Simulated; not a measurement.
## Single-point calculation of ZrTi

- system: ZrTi (P-6m2, 2 atoms in the cell)
- method: DFT LDA, scalar-relativistic, plane waves, PAW, no spin polarisation

The structure derives from a Materials Project entry. Figures and captions count atoms from 1; the log counts them from 0 in places.

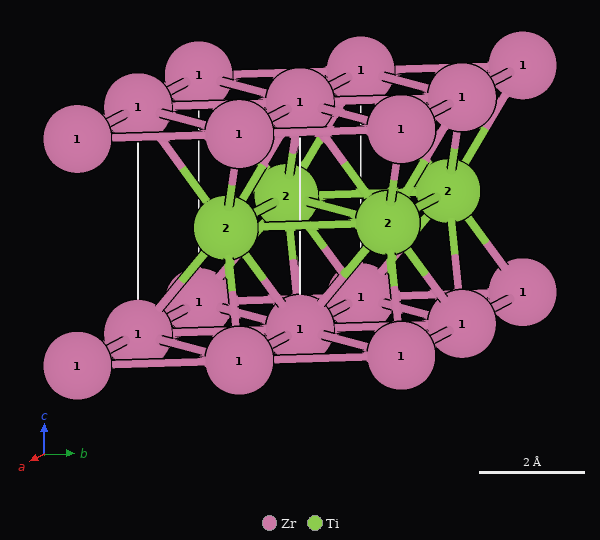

Figure 1. The input geometry (ball-and-stick view of the cell of the calculation, repeated 2 × 2 × 1, seen slightly off an axis; atoms are numbered from 1 in the order of the input). Near neighbours in the crystal (not all of them lie inside the picture): Zr has 6 Ti at 2.85 Å and 6 Zr at 3.12 Å; Ti has 6 Ti at 3.12 Å and 6 Zr at 2.85 Å.

## Input file
```yaml
crystal:
  lattice:
    - [3.1234, 0.0, 0.0]
    - [-1.5617, 2.7049437462, 0.0]
    - [0.0, 0.0, 4.4236]
  atoms:
    - { symbol: Zr, position: [0.0, 0.0, 0.0] }
    - { symbol: Ti, position: [0.3333333333, 0.6666666667, 0.5] }
basis:
  ecutwfc: 520.0
kpoints:
  mp_grid: { grid: [18, 18, 10] }
hamiltonian:
  xc: lda
  pseudopotentials: { kind: paw }
scf:
  occupations: { method: gaussian, width: 0.15 }
output:
  forces: true
  stress: true
  eigenvalues: true
  write_density: true
  write_potential: true
  elf: true
  volumetric_format: npy
```

Run on 1 thread of Arm Neoverse N1, 98 GiB of memory available, shared host.

Launched with:
```bash
dft run input.yaml --threads 1 --pin off --max-ram 2048MiB --backend cpu --events-out ev --progress --plain --runs-dir out
```

## What the program printed
```
Engine: dft, aarch64-unknown-linux-gnu
Pseudopotentials: kind: paw
Pseudopotential: Zr, paw, valence charge 12, recommended cutoff 420 eV (normal), Zr.paw
Pseudopotential: Ti, paw, valence charge 12, recommended cutoff 420 eV (normal), Ti.paw
Functional definition: SPW92
  exchange = slater_x
  correlation = pw_c
Crystal: 2 atoms, lattice volume = 37.373 Å³
Basis set: ecut = 520 eV, 983 PW (Γ)
Bands: 16, of which v1, the nominal top of the filled ones, is band 12 counted from 1 (11 counted from 0)
Symmetry: 12 space group operations
Space group: P-6m2 (ITA 187), of the structure as read, at distance tolerance 3.3e-5 Å
k-points: 222 of 3240 (time reversal used)
Non-local potential: Zr, projectors of the file, l = 0: 3, l = 1: 2, l = 2: 2, l = 3: 2
Non-local potential: Ti, projectors of the file, l = 0: 3, l = 1: 2, l = 2: 3, l = 3: 1
PAW form: soft (Blöchl's): semilocal exchange-correlation on the pseudo side does not see the compensation charge
PAW frozen core: Zr, regenerated for the run's functional, and the local potential with it (the file was generated under x = pbe(κ = 0.804, μ = 0.2195149727645171), c = pbe(β = 0.06672455060314922))
PAW frozen core: Ti, regenerated for the run's functional, and the local potential with it (the file was generated under x = pbe(κ = 0.804, μ = 0.2195149727645171), c = pbe(β = 0.06672455060314922))
PAW one-centre angular grid: Zr, 590 points (default); XC on 64 Gauss nodes
PAW one-centre angular grid: Ti, 590 points (default); XC on 64 Gauss nodes
Initial density: superposition of atomic densities (neutral atoms: chi_scale 0, normalization atom), corrected by the library's trained network
Initial wavefunctions: pseudopotential atomic-orbital guess
Functional: x = slater, c = lda
SCF iter   1: F=—  HF=-6527.516458 eV  |F-HF|=—  |Δ(HF+E_count)|=         —  Δρ=7.36e-3  dr2=1.79e-2  ethr=1.77e-3  ⟨swp⟩=4.8  Hψ=14862  notcnv=0
preconditioner: auto → none  [metal: Δε(μ)=0.008 eV  Ē_g=3.057 eV  σ=0.150 eV  W_gap=0.03  n_scr=8 (ndim 8)  ℏωp=17.2 eV  f_vac=0.000  D(μ)=2.09/eV (n_scr^D=22)  sad-step TF]
SCF iter   2: F=—  HF=-6527.514703 eV  |F-HF|=—  |Δ(HF+E_count)|=   1.75e-3  Δρ=4.77e-3  dr2=1.13e-2  ethr=7.44e-5  ⟨swp⟩=1.0  Hψ=5328  notcnv=0
SCF iter   3: F=—  HF=-6527.513181 eV  |F-HF|=—  |Δ(HF+E_count)|=   1.52e-3  Δρ=6.55e-4  dr2=2.15e-4  ethr=4.71e-5  ⟨swp⟩=2.0  Hψ=4203  notcnv=0
SCF iter   4: F=—  HF=-6527.513153 eV  |F-HF|=—  |Δ(HF+E_count)|=   2.76e-5  Δρ=2.40e-4  dr2=5.64e-5  ethr=8.95e-7  ⟨swp⟩=2.1  Hψ=4468  notcnv=0
SCF iter   5: F=—  HF=-6527.513146 eV  |F-HF|=—  |Δ(HF+E_count)|=   6.94e-6  Δρ=8.62e-5  dr2=2.60e-6  ethr=2.35e-7  ⟨swp⟩=1.8  Hψ=4020  notcnv=0
SCF iter   6: F=—  HF=-6527.513146 eV  |F-HF|=—  |Δ(HF+E_count)|=   7.16e-7  Δρ=2.41e-5  dr2=1.93e-7  ethr=1.08e-8  ⟨swp⟩=2.2  Hψ=4793  notcnv=0
SCF iter   7: F=-6527.513146 eV  HF=-6527.513146 eV  |F-HF|=2.26e-9  |Δ(HF+E_count)|=   2.67e-8  Δρ=3.91e-6  dr2=4.21e-9  ethr=4.17e-10  ⟨swp⟩=7.5  Hψ=20319  notcnv=0
SCF 1 converged in 7 iterations: F = -6527.513146 eV  dr2 = 4.21e-9
  greatest PAW one-centre occupation: 0.999 electrons in one spin orbital (limit 2), on the Ti atom at site 1 (counted from 0), in its partial waves of l = 0
SCF converged after 7 iterations
Free energy (F): -6527.513146 eV
Harris-Foulkes:  -6527.513146 eV  (|F-HF|=2.26e-9)
Internal energy: -6527.489045 eV  (E = F + TS)
E sigma→0 (E₀):  -6527.501095 eV
Entropy (-TS):   -0.024100 eV (-12.050 meV/atom)
Fermi energy:    14.766011 eV
--- Per-component energies (eV) ---
  E_band       = -222.344615
  E_kinetic    = 610.406431
  E_local      = -1395.480231  (includes V_loc(G=0)·N_el)
  E_nonlocal   = 98.054752
  E_hartree    = 517.529348
  E_xc         = -258.398175
  E_vxc        = -313.909835  (∫ρ·V_xc dr)
  E_paw        = -3849.016611  (= ΣΔE_a)
  E_vpaw       = -256.472367  (= ΣTr[D̂ρ^β])
  E_aug_tail   = 0.000064  (compensation charges beyond the density's cutoff)
  E_ewald      = -2251.280975
  E_core_change = 0.696351  (= ΣΔE_core)
  E_smearing   = -0.024100  (= −TS)
  E_closure    = 0.000000  (closes the sum)
  Σ components = -6527.513146   (vs F -6527.513146, Δ=0.00e0)
--- Forces (eV/Å), atoms counted from 1 ---
  atom   1  Zr    -0.00000000    -0.00000000     0.00000000
  atom   2  Ti     0.00000000     0.00000000     0.00000000
  max |Σ_I F_I| component: 4.53e-16 eV/Å
--- Stress (GPa, compression-positive) ---
       -0.250228       0.000000       0.000000
        0.000000      -0.250228       0.000000
        0.000000       0.000000       9.638447
  P = ⅓ Tr σ = 3.0460 GPa (30.460 kbar)
--- Band table (eV; the first three rows and the last of 222) ---
  k-point 0: bands = ["-41.3628", "-33.4399", "-18.0760", "-17.7740", "-17.7740", "-11.6147", "-11.0554", "-11.0554", "8.8708", "11.6794", "15.3646", "15.3646", "15.9286", "15.9286", "16.3705", "16.3705"]
  k-point 1: bands = ["-41.3627", "-33.4404", "-18.0710", "-17.7738", "-17.7738", "-11.6254", "-11.0557", "-11.0557", "8.9803", "11.7042", "15.2157", "15.2157", "15.9879", "15.9879", "16.4561", "16.4561"]
  k-point 2: bands = ["-41.3624", "-33.4419", "-18.0580", "-17.7734", "-17.7734", "-11.6535", "-11.0565", "-11.0565", "9.2979", "11.7524", "15.0151", "15.0151", "15.8109", "15.8109", "16.1781", "16.6881"]
  k-point 221: bands = ["-41.3198", "-33.2933", "-18.0108", "-17.9862", "-17.9621", "-11.7365", "-11.6996", "-11.5024", "13.0530", "13.1690", "13.7971", "13.8097", "14.7789", "14.8736", "16.7722", "16.8450"]
```

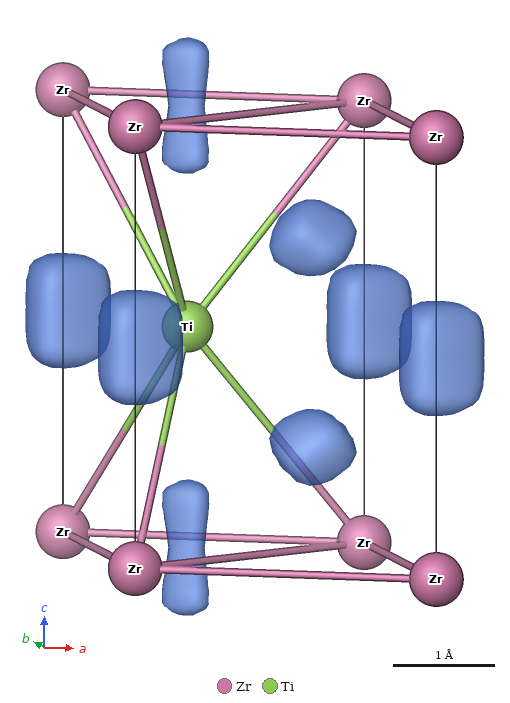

Figure 2. Isosurface of the electron localisation function at 0.6 (blue), seen slightly off an axis. Core shells and regions of very low density are left out. Sticks mark near contacts. The outline is the cell set on symmetry axes. Along the contacts the grid gives the following. Zr–Ti (2.85 Å): the ELF is about 0.15 at the midpoint (no localised pair between them). Zr–Zr (3.12 Å): the ELF is about 0.25 at the midpoint; no shared electron pair. The fields are those of the smooth PAW valence density.

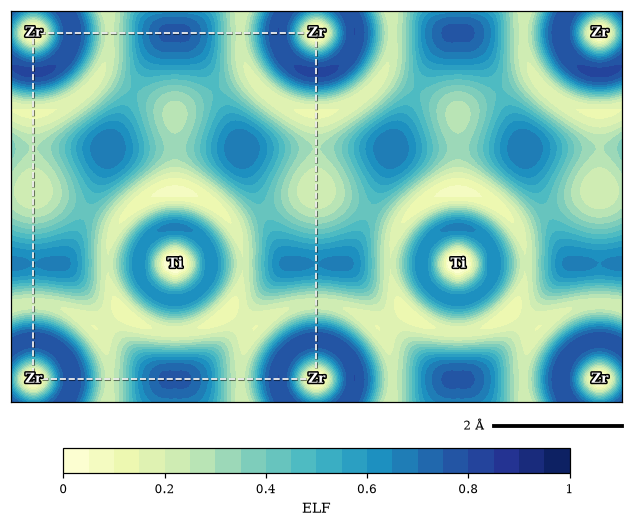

Figure 3. Electron localisation function on the (110) plane of the conventional cell. Zr–Ti (2.85 Å): the ELF is about 0.15 at the midpoint; no localised pair between them. The strong features right at Zr and Ti lie inside the PAW spheres (semicore, d or f shells) and say nothing about bonding.

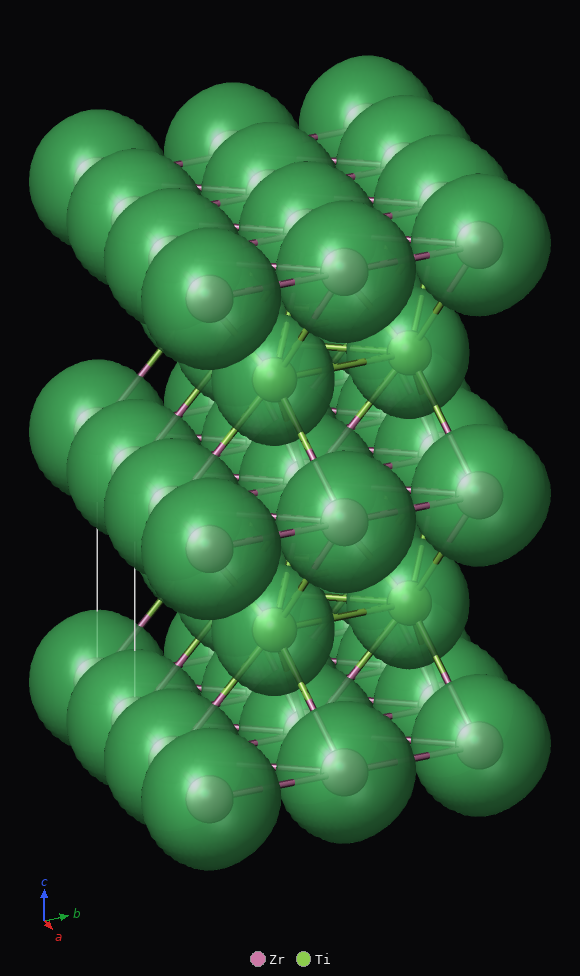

Figure 4. Isosurface of the valence pseudo-density at 0.3 e/Å³ (green), seen slightly off an axis. Sticks mark near contacts. The outline is the cell set on symmetry axes. At this value the density breaks into separate islands; it holds about 80 % of the electrons treated as valence (semicore included). It is pinched off along the Zr–Ti (2.85 Å), Zr–Zr (3.12 Å) and Ti–Ti (3.12 Å) contacts. On the grid the lowest density along these lines, outside the cores, is 0.22 e/Å³ (Zr–Ti, 2.85 Å), 0.2 e/Å³ (Zr–Zr, 3.12 Å) and 0.17 e/Å³ (Ti–Ti, 3.12 Å).

## Results in brief

- outcome: converged
- space group (tolerance 0.01 Å): P-6m2 (187)
- electrons treated: 24
- free energy: −6527.5131 eV
- Fermi energy: 14.766 eV
- gap on the k-point mesh: none (metallic)
- pressure: 3.05 GPa
- largest force (length of the vector): under 0.001 eV/Å
- wall time: 39 s
- peak memory: 0.47 GiB
